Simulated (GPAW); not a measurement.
# Local fields in the response of MgI₂

MgI₂ in the trigonal space group P3̄m1, with a = 4.140 Å and c = 6.880 Å. The response was computed with LDA in GPAW, in the random-phase approximation with local fields, on a mesh of 12 × 12 × 6 k-points, with Lorentzian lines of 0.20 eV full width, widened afterwards by a Gaussian of 0.37 eV to dampen the ripples of the k-mesh. The field points along the optic axis.

The dashed curve comes from the same bands and matrix elements, but takes the inner field as uniform.

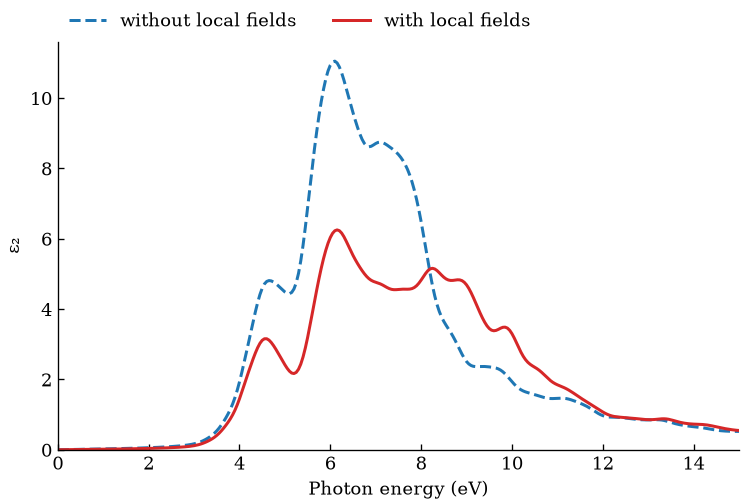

Local fields take the electrons' dielectric constant ε∞ from 5.04 to 3.96, a change of −21.5 %. Below 8.2 eV they shrink the area under ε₂ by 42 %; above it ε₂ grows, so strength moves to higher energies. The tallest peak of ε₂ stays near 6.2 eV while its height goes from 11.0 to 6.25.

Small bumps, above all near the onset, can be left over from the k-mesh. Excitons are missing, so measured absorption is stronger near its onset. LDA as a rule gives too small a gap, so direct absorption probably starts at a higher energy in the real crystal. Spin–orbit coupling, sizeable for I, isn't included.

Measured cost of this study's runs, whether or not they are used above (GPAW, LDA, MgI2, 3 atoms, cutoff 400 eV), all on 1 thread of Arm Neoverse V2, shared host:

| run | k-mesh | local-field cutoff | wall time |
| --- | --- | --- | --- |
| SCF | 6×6×4 | – | 7.6 s |
| states at fixed density | 12×12×6 | – | 3.9 min |
| dielectric function | 12×12×6 | 30 eV | 22 s |

Each time is that of one step. Some steps read the files of earlier runs, which need not all be listed here.
